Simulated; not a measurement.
# CH6GeN radical: a spread of methods and bases

How do the results and run time of CH6GeN radical respond when the settings are drawn wide?

Program: an electronic-structure code, Gaussian basis. Level of theory: the settings change from run to run. These are calculated values, not measurements.

## 1. The molecule

An earlier PBE0-D4 in a triple-zeta def2 set relaxation fixed the geometry.

SMILES `C[N][GeH3]`, 9 atoms, charge 0, spin multiplicity 2.

Atoms are counted from 1 here; the program's logs count them from 0.

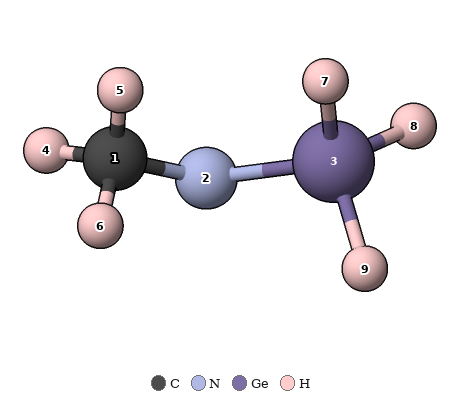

The structure; carbon dark grey, nitrogen light blue, germanium purple, hydrogen pink; atoms are numbered from 1 in the order of the file.

Geometry (Å):

```xyz
9
charge 0, multiplicity 2
C    -0.41187    0.98207   -0.92487
N    -0.91408   -0.11145   -0.16077
Ge    0.32520   -1.03144    0.88202
H    -1.13461    1.29314   -1.68632
H     0.56280    0.80084   -1.40295
H    -0.26045    1.84762   -0.25690
H     1.74702   -0.94318    0.28328
H    -0.13742   -2.49121    0.96621
H     0.31191   -0.39277    2.28331
```

## 2. r2SCANh/STO-3G

This run has charge +1, multiplicity 1.

Contents of in.yaml:

```yaml
crystal:
  periodic: [false, false, false]
  atoms:
    - {symbol: C, position_ang: [-0.411871, 0.982074, -0.924872]}
    - {symbol: N, position_ang: [-0.914078, -0.111449, -0.160774]}
    - {symbol: Ge, position_ang: [0.325197, -1.031443, 0.882020]}
    - {symbol: H, position_ang: [-1.134611, 1.293136, -1.686321]}
    - {symbol: H, position_ang: [0.562796, 0.800838, -1.402948]}
    - {symbol: H, position_ang: [-0.260451, 1.847615, -0.256902]}
    - {symbol: H, position_ang: [1.747020, -0.943182, 0.283277]}
    - {symbol: H, position_ang: [-0.137416, -2.491213, 0.966212]}
    - {symbol: H, position_ang: [0.311915, -0.392774, 2.283309]}
basis:
  gaussian: {orbitals: STO-3G}
total_charge: 1
hamiltonian: {xc: {name: r2SCANh}}
```

Command:

```sh
> dft run in.yaml --threads 4 --pin off --events-out ev --progress --plain --max-ram 10444MiB
```

The log of the run:

```text
Functional definition: r2SCANh
  name "r2SCANh"
  cite "Bursch, Neugebauer, Ehlert & Grimme, J. Chem. Phys. 156, 134105 (2022) doi:10.1063/5.0086040"
  cite "Furness, Kaplan, Ning, Perdew & Sun, J. Phys. Chem. Lett. 11, 8208 (2020) doi:10.1021/acs.jpclett.0c02405"
  cite "Furness, Kaplan, Ning, Perdew & Sun, J. Phys. Chem. Lett. 11, 9248 (2020) doi:10.1021/acs.jpclett.0c03077"
  parent r2scan
  parameter a = 0.1
  parameter k0 = 0.174
  parameter k1 = 0.065
  parameter a1 = 4.9479
  exchange = (1 - a)*r2scan_x(k0 = k0, k1 = k1, a1 = a1) + a*exact_x
  correlation = r2scan_c
404 factors; integrals over basis functions are off by at most 3.7e-5 eV
mean field evaluation 1: about -58363.4547 eV, gradient 1.4e2 eV
mean field evaluation 2: about -58294.2037 eV, gradient 1.6e2 eV
mean field evaluation 4: about -58443.3311 eV, gradient 4.4e1 eV
mean field evaluation 8: about -58450.9499 eV, gradient 6.7e-1 eV
mean field evaluation 16: about -58450.8967 eV, gradient 1.4e-4 eV
mean field -58450.89667151 eV, -2148.0308332371 hartree, gradient 3.6e-5 eV, S^2 0.000000; 0 other end points of the search recorded, 0 dependent functions left out
reference -58450.89667691 eV, -2148.0308334357 hartree; 25, 25 occupied and 9, 9 virtual orbitals, 404 factors
Total energy: -58450.89667691 eV, -2148.0308334357 hartree
```

It took 0.96 s on 4 threads of Arm Neoverse V1, shared host.

## 3. RPA/6-31G

Options: multiplicity 4, density fitting with cc-pVTZ-jkfit.

Edit in.yaml of step 2 so:

```diff
@@ -13,4 +13,5 @@
 basis:
-  gaussian: {orbitals: STO-3G}
-total_charge: 1
-hamiltonian: {xc: {name: r2SCANh}}
+  gaussian: {orbitals: 6-31G, fitting: {mean_field: cc-pVTZ-jkfit}}
+magnetization: {spin_polarized: true, initial_magnetization: 3}
+hamiltonian: {xc: {name: HF}}
+correlation: {method: rpa}
```

Same command.

The log of the run:

```text
Functional definition: HF
  name "HF"
  cite "Fock, Z. Phys. 61, 126 (1930) doi:10.1007/BF01340294"
  parent pbe
  exchange = exact_x
  correlation = 0
545 factors; integrals over basis functions are off by at most 2.6e-2 eV
mean field evaluation 1: about -59060.7090 eV, gradient 1.3e1 eV
mean field evaluation 2: about -59062.5950 eV, gradient 6.0e0 eV
mean field evaluation 4: about -59063.1228 eV, gradient 1.1e0 eV
mean field evaluation 8: about -59063.1589 eV, gradient 2.0e-6 eV
mean field -59063.15885290 eV, -2170.5310533973 hartree, gradient 2.0e-6 eV, S^2 3.773622; 0 other end points of the search recorded, 0 dependent functions left out
11 core orbitals not correlated: weight in the atoms' cores, before any rotation towards them, 1.000 or more for the frozen orbitals, at most 0.000 for the correlated occupied ones
reference -59063.15885290 eV, -2170.5310533973 hartree; 16, 13 occupied and 32, 35 virtual orbitals, 545 factors
Total energy: -59074.55642892 eV, -2170.9499065904 hartree
```

Run time: 0.45 s. Hardware: 4 threads of Arm Neoverse V1, shared host.

⟨S²⟩ 3.774.

## 4. wB97/pcseg-2

Options: charge -1, multiplicity 1.

Edit in.yaml of step 3 so:

```diff
@@ -13,5 +13,4 @@
 basis:
-  gaussian: {orbitals: 6-31G, fitting: {mean_field: cc-pVTZ-jkfit}}
-magnetization: {spin_polarized: true, initial_magnetization: 3}
-hamiltonian: {xc: {name: HF}}
-correlation: {method: rpa}
+  gaussian: {orbitals: pcseg-2}
+total_charge: -1
+hamiltonian: {xc: {name: wB97}}
```

The command is unchanged.

The log of the run (excerpt; [...] marks lines left out):

```text
Functional definition: wB97
  name "wB97"
  cite "Chai & Head-Gordon, J. Chem. Phys. 128, 084106 (2008) doi:10.1063/1.2834918"
  cite "Becke, J. Chem. Phys. 107, 8554 (1997) doi:10.1063/1.475007"
[...]
  # The coefficients of nought are those of the uniform gas.
[...]
      + integral(e_c_pw_opposite_spin*poly(b97_u_opposite, 1, cos1, cos2, cos3, cos4))
996 factors; their error is unknown
336 factors; integrals over basis functions are off by at most 2.7e-5 eV
[...]
mean field -59147.68641638 eV, -2173.6373840600 hartree, gradient 8.0e-5 eV, S^2 0.000000; 0 other end points of the search recorded, 0 dependent functions left out
reference -59147.68640289 eV, -2173.6373835642 hartree; 26, 26 occupied and 161, 161 virtual orbitals, 996 factors
Total energy: -59147.68640289 eV, -2173.6373835642 hartree
```

It took 4.2 s on 4 threads of Arm Neoverse V1, shared host.

## 5. PBE0/def2-mTZVP

Set apart from the defaults: atoms shaken by 0.08 Å, D3(BJ) dispersion.

Contents of in.yaml:

```yaml
crystal:
  periodic: [false, false, false]
  atoms:
    - {symbol: C, position_ang: [-0.503333, 0.924531, -1.028469]}
    - {symbol: N, position_ang: [-0.956604, -0.105903, -0.180477]}
    - {symbol: Ge, position_ang: [0.228311, -0.995154, 0.815931]}
    - {symbol: H, position_ang: [-1.106630, 1.177869, -1.769413]}
    - {symbol: H, position_ang: [0.510233, 0.788818, -1.369323]}
    - {symbol: H, position_ang: [-0.358175, 1.976524, -0.403409]}
    - {symbol: H, position_ang: [1.738863, -0.910120, 0.289023]}
    - {symbol: H, position_ang: [-0.192515, -2.423655, 0.932133]}
    - {symbol: H, position_ang: [0.279097, -0.505588, 2.286435]}
basis:
  gaussian: {orbitals: def2-mTZVP}
magnetization: {spin_polarized: true, initial_magnetization: 1}
hamiltonian: {xc: {name: PBE0}, dispersion: d3bj}
```

Launched as before.

The log of the run:

```text
Functional definition: PBE0
  name "PBE0"
  cite "Adamo & Barone, J. Chem. Phys. 110, 6158 (1999) doi:10.1063/1.478522"
  cite "Perdew, Burke & Ernzerhof, Phys. Rev. Lett. 77, 3865 (1996) doi:10.1103/PhysRevLett.77.3865"
  parent pbe
  parameter a = 0.25
  parameter kappa = 0.804
  parameter beta = 0.06672455060314922
  exchange = (1 - a)*pbe_x(kappa = kappa, mu = beta*pi^2/3) + a*exact_x
  correlation = pbe_c(beta = beta)
888 factors; integrals over basis functions are off by at most 1.0e-3 eV
mean field evaluation 1: about -59123.8215 eV, gradient 3.9e1 eV
mean field evaluation 2: about -59109.3130 eV, gradient 6.6e1 eV
mean field evaluation 4: about -59130.6083 eV, gradient 5.3e0 eV
mean field evaluation 8: about -59130.7234 eV, gradient 2.5e-1 eV
mean field evaluation 16: about -59130.7240 eV, gradient 1.1e-3 eV
mean field -59130.72398566 eV, -2173.0140262287 hartree, gradient 2.2e-5 eV, S^2 0.756281; 2 other end points of the search recorded, 0 dependent functions left out
reference -59130.72401616 eV, -2173.0140273497 hartree; 26, 25 occupied and 66, 67 virtual orbitals, 888 factors
Total energy: -59130.85182601 eV, -2173.0187242750 hartree
```

Run time: 2.2 s. Hardware: 4 threads of Arm Neoverse V1, shared host.

⟨S²⟩ 0.756.

## 6. HSE06/aug-pcseg-2

Options: finite nuclei, a point charge of 0.50 e beside it, D4 dispersion, high accuracy.

Contents of in.yaml:

```yaml
crystal:
  periodic: [false, false, false]
  atoms:
    - {symbol: C, position_ang: [-0.411871, 0.982074, -0.924872]}
    - {symbol: N, position_ang: [-0.914078, -0.111449, -0.160774]}
    - {symbol: Ge, position_ang: [0.325197, -1.031443, 0.882020]}
    - {symbol: H, position_ang: [-1.134611, 1.293136, -1.686321]}
    - {symbol: H, position_ang: [0.562796, 0.800838, -1.402948]}
    - {symbol: H, position_ang: [-0.260451, 1.847615, -0.256902]}
    - {symbol: H, position_ang: [1.747020, -0.943182, 0.283277]}
    - {symbol: H, position_ang: [-0.137416, -2.491213, 0.966212]}
    - {symbol: H, position_ang: [0.311915, -0.392774, 2.283309]}
basis:
  gaussian: {orbitals: aug-pcseg-2, nuclear_model: gaussian, point_charges: [{charge: 0.50, position_ang: [4.661, 0.201, 0.560]}]}
magnetization: {spin_polarized: true, initial_magnetization: 1}
hamiltonian: {xc: {name: HSE06}, dispersion: d4}
accuracy: high
output: {forces: true}
```

The command is unchanged.

The log of the run:

```text
Functional definition: HSE06
  name "HSE06"
  cite "Heyd, Scuseria & Ernzerhof, J. Chem. Phys. 118, 8207 (2003) doi:10.1063/1.1564060"
  cite "Krukau, Vydrov, Izmaylov & Scuseria, J. Chem. Phys. 125, 224106 (2006) doi:10.1063/1.2404663"
  cite "Heyd & Scuseria, J. Chem. Phys. 120, 7274 (2004) doi:10.1063/1.1668634"
  cite "Ernzerhof & Perdew, J. Chem. Phys. 109, 3313 (1998) doi:10.1063/1.476928"
  cite "Perdew, Burke & Ernzerhof, Phys. Rev. Lett. 77, 3865 (1996) doi:10.1103/PhysRevLett.77.3865"
  parent pbe
  parameter a = 0.25
  parameter omega = 0.11/bohr
  # The whole range is PBE's own exchange, as in plane waves. The composition of these papers is wPBEh.
  exchange = pbe_x - a*pbe_x_sr(omega) + a*exact_x_sr(omega)
  correlation = pbe_c
4292 factors; integrals over basis functions are off by at most 4.5e-9 eV
190 factors; integrals over basis functions are off by at most 1.6e-9 eV
mean field evaluation 1: about -59124.9517 eV, gradient 4.0e1 eV
mean field evaluation 2: about -59075.5419 eV, gradient 8.8e1 eV
mean field evaluation 4: about -59132.1985 eV, gradient 6.1e0 eV
mean field evaluation 8: about -59132.4266 eV, gradient 2.1e-1 eV
mean field evaluation 16: about -59132.4272 eV, gradient 7.5e-4 eV
mean field evaluation 32: about -59131.5802 eV, gradient 6.9e0 eV
mean field -59132.42719370 eV, -2173.0766179697 hartree, gradient 5.7e-8 eV, S^2 0.755371; 2 other end points of the search recorded, 0 dependent functions left out
the calculation of the forces begins
reference -59132.42720103 eV, -2173.0766182390 hartree; 26, 25 occupied and 263, 264 virtual orbitals, 4292 factors
Total energy: -59132.53703039 eV, -2173.0806543937 hartree
Atom 0 at    -0.411871     0.982074    -0.924872 Å, force    -0.031469     0.041114    -0.042101 eV/Å
Atom 1 at    -0.914078    -0.111449    -0.160774 Å, force     0.174373     0.000343     0.040708 eV/Å
Atom 2 at     0.325197    -1.031443     0.882020 Å, force    -0.429951    -0.079505     0.099151 eV/Å
Atom 3 at    -1.134611     1.293136    -1.686321 Å, force     0.042146    -0.012789     0.040067 eV/Å
Atom 4 at     0.562796     0.800838    -1.402948 Å, force    -0.019680    -0.005934    -0.018375 eV/Å
Atom 5 at    -0.260451     1.847615    -0.256902 Å, force    -0.034513    -0.014607    -0.009899 eV/Å
Atom 6 at     1.747020    -0.943182     0.283277 Å, force     0.181862     0.039641    -0.048227 eV/Å
Atom 7 at    -0.137416    -2.491213     0.966212 Å, force     0.096321     0.049176    -0.022797 eV/Å
Atom 8 at     0.311915    -0.392774     2.283309 Å, force     0.066046     0.007236    -0.036537 eV/Å
Dipole moment:     0.065953     0.121551    -0.036600 e Å
```

Wall time 45 s (4 threads of Arm Neoverse V1, shared host); peak memory 2.9 GiB.

Largest force 0.448 eV/Å, dipole 0.69 D, ⟨S²⟩ 0.755.

[end of part 1 of 2]
